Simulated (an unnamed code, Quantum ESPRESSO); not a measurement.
# Rb2Te (Fm-3m): potentials for phonons, part 4 of 4

Wanted: the same phonon run on Rb2Te (Fm-3m) at several levels.

Quantum ESPRESSO 7.5; DFT LDA, scalar-relativistic, plane waves, JTH PAW pseudopotentials.

So far, mean static dielectric tensor (ions relaxed, fixed cell): step 6 (zone-centre analysis, LDA JTH, Quantum ESPRESSO) 5.64; step 11 (LDA GBRV ultrasoft) 5.67.

### Step 13. The same in the unnamed code

The same cell goes through another code, with its own cutoff. The potentials differ. Its k mesh is centred on Γ.

This step: DFT LDA, scalar-relativistic, plane waves, PseudoDojo norm-conserving pseudopotentials (unnamed code).

Input file input.yaml:

```yaml
crystal:
  lattice:
    - [-4.1428611299, 0.0, 4.1428611299]
    - [0.0, 4.1428611299, 4.1428611299]
    - [-4.1428611299, 4.1428611299, 0.0]
  atoms:
    - { symbol: Rb, position: [0.75, 0.75, 0.75] }
    - { symbol: Rb, position: [0.25, 0.25, 0.25] }
    - { symbol: Te, position: [0.0, 0.0, 0.0] }
kpoints:
  mp_grid: { grid: [6, 6, 6] }
hamiltonian:
  xc: lda
  pseudopotentials: { kind: nc, accuracy: standard }
scf:
  occupations: { method: fixed }
output:
  eigenvalues: true
phonons:
  method: dfpt
  dielectric: true
  rigid_motions: translations
```

The run is started by

```
> dft run input.yaml --threads 4 --pin off --max-ram 8192MiB --backend cpu --events-out ev --progress --plain --runs-dir out
```

The program printed:

```text
Engine: dft, aarch64-unknown-linux-gnu
Pseudopotentials: kind: nc
Pseudopotential: Rb, nc, valence charge 9, recommended cutoff 571.439111 eV (normal), Rb.nc.paw (PseudoDojo's, or run here from an input of PseudoDojo's; its table is named by hamiltonian.pseudopotentials.accuracy)
Pseudopotential: Te, nc, valence charge 16, recommended cutoff 1120 eV (normal), Te.nc.paw (PseudoDojo's, or run here from an input of PseudoDojo's; its table is named by hamiltonian.pseudopotentials.accuracy)
Functional definition: SPW92
  exchange = slater_x
  correlation = pw_c
Crystal: 3 atoms, lattice volume = 142.210 Å³
Basis set: ecut = 1120 eV, 12039 PW (Γ), exchange–correlation on 128×128×128 points (8 copies of the dense FFT grid, shifted against one another)
Bands: 21, of which v1, the nominal top of the filled ones, is band 17 counted from 1 (16 counted from 0)
Symmetry: 48 space group operations
k-points: 46 of 216 (irreducible under 4 space group operations, time reversal used)
Non-local potential: Rb, projectors of the file, l = 0: 2, l = 1: 2, l = 2: 2
Non-local potential: Te, projectors of the file, l = 0: 3, l = 1: 2, l = 2: 2, l = 3: 2
Initial density: superposition of atomic densities (chi_scale 0.1, normalization cell, long waves kept (reshape's long-wave potential 0.00 eV rms))
Initial wavefunctions: pseudopotential atomic-orbital guess
Functional: x = slater, c = lda
SCF iter   1: F=—  HF=-4324.408007 eV  |F-HF|=—  |Δ(HF+E_count)|=         —  Δρ=2.97e-2  dr2=1.98e0  ethr=3.10e-3  ⟨swp⟩=5.9  Hψ=4190  notcnv=0  defer=55
preconditioner: auto → Resta (q_TF=auto, 2.149 Å⁻¹)  ε∞=2.4  [insulator: Δε(μ)=1.389 eV  Ē_g=11.702 eV  n_scr=26 (ndim 8)  ℏωp=13.9 eV  f_vac=0.022  ε∞_Penn≈2.4]
SCF iter   2: F=—  HF=-4323.663552 eV  |F-HF|=—  |Δ(HF+E_count)|=   7.44e-1  Δρ=1.07e-2  dr2=2.50e-1  ethr=3.10e-3  ⟨swp⟩=3.9  Hψ=2652  notcnv=0  defer=74
SCF iter   3: F=—  HF=-4323.582410 eV  |F-HF|=—  |Δ(HF+E_count)|=   8.11e-2  Δρ=3.32e-3  dr2=3.50e-2  ethr=7.35e-4  ⟨swp⟩=3.8  Hψ=1893  notcnv=0  defer=87
SCF iter   4: F=—  HF=-4323.580287 eV  |F-HF|=—  |Δ(HF+E_count)|=   2.12e-3  Δρ=5.79e-4  dr2=1.10e-3  ethr=1.03e-4  ⟨swp⟩=2.0  Hψ=1128  notcnv=0  defer=87
SCF iter   5: F=—  HF=-4323.581076 eV  |F-HF|=—  |Δ(HF+E_count)|=   7.90e-4  Δρ=1.77e-4  dr2=5.24e-5  ethr=3.24e-6  ⟨swp⟩=3.8  Hψ=1846  notcnv=0  defer=87
SCF iter   6: F=—  HF=-4323.581153 eV  |F-HF|=—  |Δ(HF+E_count)|=   7.70e-5  Δρ=2.69e-5  dr2=1.15e-6  ethr=1.54e-7  ⟨swp⟩=2.0  Hψ=1790  notcnv=0  defer=87
SCF iter   7: F=—  HF=-4323.581246 eV  |F-HF|=—  |Δ(HF+E_count)|=   9.28e-5  Δρ=5.16e-6  dr2=3.45e-8  ethr=3.39e-9  ⟨swp⟩=2.3  Hψ=1579  notcnv=0  defer=84
SCF iter   8: F=—  HF=-4323.581246 eV  |F-HF|=—  |Δ(HF+E_count)|=   7.72e-8  Δρ=6.00e-7  dr2=3.29e-10  ethr=1.02e-10  ⟨swp⟩=2.5  Hψ=1708  notcnv=0  defer=84
SCF iter   9: F=-4323.581246 eV  HF=-4323.581246 eV  |F-HF|=7.28e-12  |Δ(HF+E_count)|=   1.02e-9  Δρ=1.00e-7  dr2=1.08e-11  ethr=1.00e-12  ⟨swp⟩=14.3  Hψ=7748  notcnv=0
SCF 1 converged in 9 iterations: F = -4323.581246 eV  dr2 = 1.08e-11
NSCF: frozen V_eff on 3 k-points
DFPT response loops at Γ: preconditioner auto → none (the input reference at scf.mixing.eps_inf says where Resta's filter doesn't serve); β = 0.50; Broyden in place of MSR1
── the response to a field inside a basis, on 6×6×6 k-points: an SCF that follows is theirs, and a resumed run solves both again ──
Bands: 18, of which v1, the nominal top of the filled ones, is band 17 counted from 1 (16 counted from 0)
k-points: 28 of 216 (irreducible under 12 space group operations)
Initial density: handed on by an earlier stage of this run
Initial wavefunctions: pseudopotential atomic-orbital guess (no wavefunctions were taken with the density)
Eigensolver: Dense (28 Hₖ)
SCF iter   1: F=—  HF=-4323.575216 eV  |F-HF|=—  |Δ(HF+E_count)|=         —  Δρ=4.69e-5  dr2=4.61e-7  ethr=1.00e-1
preconditioner: auto → Resta (q_TF=auto, 2.149 Å⁻¹)  ε∞=2.8  [insulator: Δε(μ)=1.961 eV  Ē_g=10.353 eV  n_scr=26 (ndim 8)  ℏωp=13.9 eV  f_vac=0.160  ε∞_Penn≈2.8]
SCF iter   2: F=—  HF=-4323.575216 eV  |F-HF|=—  |Δ(HF+E_count)|=   2.79e-7  Δρ=2.38e-5  dr2=1.18e-7  ethr=1.36e-9
SCF iter   3: F=-4323.575216 eV  HF=-4323.575216 eV  |F-HF|=6.38e-10  |Δ(HF+E_count)|=   1.27e-7  Δρ=1.10e-6  dr2=9.83e-10  ethr=3.47e-10
SCF 1 converged in 3 iterations: F = -4323.575216 eV  dr2 = 9.83e-10
DFPT response loops at Γ: mixed as the last ones told, above
SCF converged after 9 iterations
Free energy (F): -4323.581246 eV
Harris-Foulkes:  -4323.581246 eV  (|F-HF|=7.28e-12)
Internal energy: -4323.581246 eV  (E = F + TS)
E sigma→0 (E₀):  -4323.581246 eV
Fermi energy:    3.284181 eV
--- Per-component energies (eV) ---
  E_band       = -479.508640
  E_kinetic    = 1939.856592
  E_local      = -3430.169676  (includes V_loc(G=0)·N_el)
  E_nonlocal   = -849.151556
  E_hartree    = 1277.609757
  E_xc         = -1041.642136
  E_vxc        = -695.263350  (∫ρ·V_xc dr)
  E_ewald      = -2220.084227
  E_smearing   = -0.000000  (= −TS)
  E_closure    = 0.000000  (closes the sum)
  Σ components = -4323.581246   (vs F -4323.581246, Δ=0.00e0)
--- Band table (eV; the first three rows and the last of 46) ---
  k-point 0: bands = [... 13 lower, -5.4587, 2.9759, 2.9759, 2.9759, 5.0801, 7.5062, 7.5062, 9.7587]
  k-point 1: bands = [... 13 lower, -5.3694, 2.7974, 3.0197, 3.0197, 5.6335, 7.5668, 7.5668, 9.0824]
  k-point 2: bands = [... 13 lower, -5.2158, 2.6263, 3.1099, 3.1099, 6.5677, 7.7593, 7.7593, 8.0979]
  k-point 45: bands = [... 13 lower, -5.0975, 2.3579, 3.2842, 3.2842, 6.0954, 7.1673, 8.5215, 9.1274]
--- Phonons (Γ-DFPT): 2 representative perturbations + reference, on 46 of 216 k-points (Σ response iterations 7) ---
  k mesh reduced under 4 symmetry operations, with k and −k counted as one. Each operation leaves every solved perturbation unchanged. A smaller set is not considered because the run solves the response to a homogeneous field
  ASR residual: 2.483e-4 → 0.000e0 eV/Å²; symmetrization residual: 3.829e-5 eV/Å²
  ASR residual per site (eV/Å²): 6.68e-5 6.68e-5 2.48e-4
  Γ frequencies (cm⁻¹): 0.00 0.00 0.00 75.10 75.10 75.10 89.41 89.41 89.41
  ε∞ (high-frequency dielectric tensor):
        3.617306     0.000000     0.000000
        0.000000     3.617306     0.000000
        0.000000     0.000000     3.617306
  ε⁰ (static dielectric tensor: ions relaxed, cell fixed):
        5.737824     0.000000    -0.000000
        0.000000     5.737824     0.000000
       -0.000000     0.000000     5.737824
  ε⁰ − ε∞ (ionic part):
        2.120518     0.000000    -0.000000
        0.000000     2.120518     0.000000
       -0.000000     0.000000     2.120518
  softest optical mode at Γ: 75.10 cm⁻¹; the repairs (sum rule, projections) moved no ω² at Γ by more than (1.28 cm⁻¹)²
  Born effective charges Z* (e; rows j = field, columns β = displacement):
    site 0:
         0.94601    0.00000   -0.00000
         0.00000    0.94601   -0.00000
        -0.00000   -0.00000    0.94601
    site 1:
         0.94601    0.00000   -0.00000
         0.00000    0.94601   -0.00000
        -0.00000   -0.00000    0.94601
    site 2:
        -1.89201   -0.00000    0.00000
        -0.00000   -1.89201    0.00000
         0.00000    0.00000   -1.89201
  Z* charge neutrality: 4.631e-4 e pre-enforcement
  solved inside a basis spanned on kpoints, on 6×6×6 k-points, its susceptibility summed on 10×10×10: ε∞ is read to err by 8.7e-3, Z* by 1.7e-2 e (field_mesh: kpoints solves on kpoints); Z* is corrected for what the basis lacks
  optical modes at Γ without the LO–TO term, one row a degenerate level:
      ω (cm⁻¹)  modes    IR ((D/Å)²/amu)
         75.10      3             0.0000
         89.41      3             3.3911
  optical modes at Γ + LO–TO along q̂ = [1.0000, 0.0000, 0.0000]:
      ω (cm⁻¹)  modes    IR ((D/Å)²/amu)
         75.10      3             0.0000
         89.41      2             2.2608
        112.61      1             1.1304
  optical modes at Γ + LO–TO along q̂ = [0.0000, 1.0000, 0.0000]:
      ω (cm⁻¹)  modes    IR ((D/Å)²/amu)
         75.10      3             0.0000
         89.41      2             2.2608
        112.61      1             1.1304
  optical modes at Γ + LO–TO along q̂ = [0.0000, 0.0000, 1.0000]:
      ω (cm⁻¹)  modes    IR ((D/Å)²/amu)
         75.10      3             0.0000
         89.41      2             2.2608
        112.61      1             1.1304
```

Wall time 3.2 min (4 threads of Arm Neoverse N1, shared host); peak memory 2.6 GiB; 12 min of CPU time.

This step gave:

```yaml
gap_on_the_k_mesh: 1.796 eV
volume_per_atom: 47.40 Å³
sum_rule_residual_before_enforcement: 2.48e-4 eV/Å²
miss_of_the_charge_sum_rule: 4.63e-4 e
estimated_error_of_the_dielectric_tensor: 0.008710
estimated_error_of_the_born_charges: 0.01742 e
highest_optical_zone_centre_mode_no_lo_to_term: 89.41 cm⁻¹
lowest_optical_zone_centre_mode: 75.1 cm⁻¹
mean_high_frequency_dielectric_constant: 3.617
largest_born_charge_in_size_third_of_the_trace: 1.892 e
mean_static_dielectric_constant: 5.738
highest_mode_moved_by_the_lo_to_term: 112.6 cm⁻¹
```

Transverse modes. Lines of the infrared spectrum (strongest = 100):

| position (cm⁻¹) | label | IR intensity ((D/Å)²/amu), degenerate modes summed, relative |
| --- | --- | --- |
| 75 | T2g | 0.0 |
| 89 | T1u | 100 |

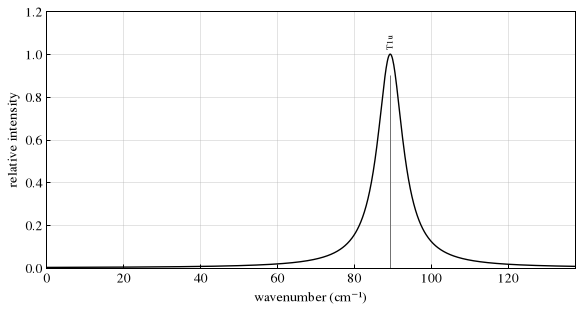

The infrared spectrum, broadened with Lorentzians of width 8 cm⁻¹; bars mark the lines.

### Step 14. The two compared: QE JTH and the unnamed code, PseudoDojo

Numbers from this step:

| Quantity | Value |
| --- | --- |
| root-mean-square difference | 1.08 cm⁻¹ |
| largest difference | 1.19 cm⁻¹ |

Frequencies side by side, by row:

| q (reciprocal lattice) | mode | QE JTH (cm⁻¹) | unnamed code, PseudoDojo (cm⁻¹) |
| --- | --- | --- | --- |
| 0 0 0 | 1 | 0 | 0 |
| 0 0 0 | 2 | 0 | 0 |
| 0 0 0 | 3 | 0 | 0 |
| 0 0 0 | 4 | 76.05 | 75.1 |
| 0 0 0 | 5 | 76.05 | 75.1 |
| 0 0 0 | 6 | 76.05 | 75.1 |
| 0 0 0 | 7 | 90.6 | 89.41 |
| 0 0 0 | 8 | 90.6 | 89.41 |
| 0 0 0 | 9 | 90.6 | 89.41 |

The two runs side by side. Further quantities:

| quantity | QE JTH | unnamed code, PseudoDojo |
| --- | --- | --- |
| mean ε∞ | 3.604 | 3.617 |
| largest Born charge in size (e; the first before, the second after the charge sum rule) | 1.878 | 1.892 |

At the zone centre the largest difference (acoustic modes at Γ apart) is 1 % of the highest mode.

### Step 15. Results

| Quantity | Value |
| --- | --- |
| space group after relaxation | Fm-3m |
| volume per atom | 47.4 Å³ |
| gap on the k-mesh | 1.78 eV |
| highest optical zone-centre mode (no LO-TO term) | 90.6 cm⁻¹ |
| lowest optical zone-centre mode | 76.0 cm⁻¹ |
| highest mode moved by the LO-TO term | 113.4 cm⁻¹ |
| mean high-frequency dielectric constant | 3.60 |
| largest Born charge in size (third of the trace) | 1.88 e |
| mean static dielectric constant | 5.64 |
| imaginary optical modes at the zone centre, first level (no q mesh in this session) | none |
| highest listed optical mode, LDA with JTH PAW | 90.6 cm⁻¹ |
| highest listed optical mode, LDA with GBRV ultrasoft | 91.04 cm⁻¹ |
| largest difference from the unnamed code, PseudoDojo | 1.19 cm⁻¹ |

**Reading.** Counted from their means, the levels span 0.9 % in volume and 0.5 % in the highest listed mode, with one functional throughout. At the LDA level the optical modes of Rb2Te (Fm-3m) at the zone centre (no LO-TO term) run from 76 to 91 cm⁻¹. Along the directions run, the highest mode that the macroscopic field moves lies at 113 cm⁻¹. Lattice motion raises the mean dielectric constant from 3.604 to 5.644. The Born charge of Te is -1.878 e against a formal charge of -2, close to the ionic value. Of the 6 optical modes, 3 are Raman active alone and 3 are infrared active alone; inversion symmetry keeps the two sets apart. QE JTH and the unnamed code, PseudoDojo differ by 1.1 cm⁻¹ in the root mean square and by 1.2 cm⁻¹ at most, 1.3 % of the highest mode compared (acoustic modes at Γ left out); the two use different potentials, and the cell was not relaxed for the second set. These are harmonic frequencies at zero temperature: anharmonic shifts and linewidths and thermal expansion are left out. Spin-orbit coupling is left out, which can matter for the heavy elements here. The LDA runs differ in the fit of the correlation energy, Perdew-Zunger in some and Perdew-Wang in others. The structure comes from a database and need not be the phase that is stable at ambient conditions.

[Host names and launcher messages were left out of these logs when they were recorded.]

[Logs are printed without paths, hosts, clocks, repeated set-up lines and the standing remarks that a program may print on its own settings, such as how far it seeks lower states.]

[Hosts, paths, dates, database ids (printed as entryN), source tags and the programs' standing remarks are cut or masked in the printed files.]
